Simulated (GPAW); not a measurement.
# X-ray absorption near the S K edge of LaS with and without a core hole

LaS (space group Fm3̄m, No. 225), a = 5.854 Å. The absorbing S atom has six La at 2.93 Å as nearest neighbours. The S K edge was computed with LDA in GPAW, from dipole transitions into the empty bands. Each line is drawn as a Gaussian of 0.9 eV full width that widens to 3.5 eV at 25 eV.

Both curves are for the same site and scaled to the same mean over the first 20 eV, so a change of the whole doesn't show. Each counts energy from its own Fermi level.

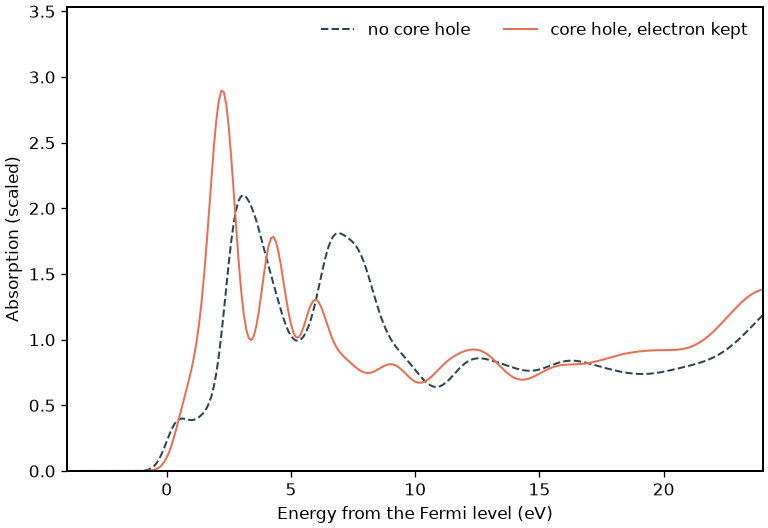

With the hole, the first 6 eV of the scaled curve hold 24 % more weight than without it. Point by point the curves differ by up to 67 % of the greatest height. One expects this: the hole pulls the empty states of its own atom down. The holes repeat every 5.9 Å, close enough that they may still act on each other.

Measured cost of the runs behind these results (GPAW, LDA, LaS, cutoff 430 eV), all on 2 MPI ranks of Arm Neoverse N1, shared host:

| run | atoms | k-mesh | spectrum's k-mesh | empty bands | core hole | wall time |
| --- | --- | --- | --- | --- | --- | --- |
| SCF | 2 | 7×7×7 | – | – | – | 14 s |
| core-level spectrum | 2 | 10×10×10 | 9×9×9 | 38 | – | 99 s |
| core-level spectrum | 8 | 4×4×4 | 5×5×5 | 142 | XCH | 4.8 min |
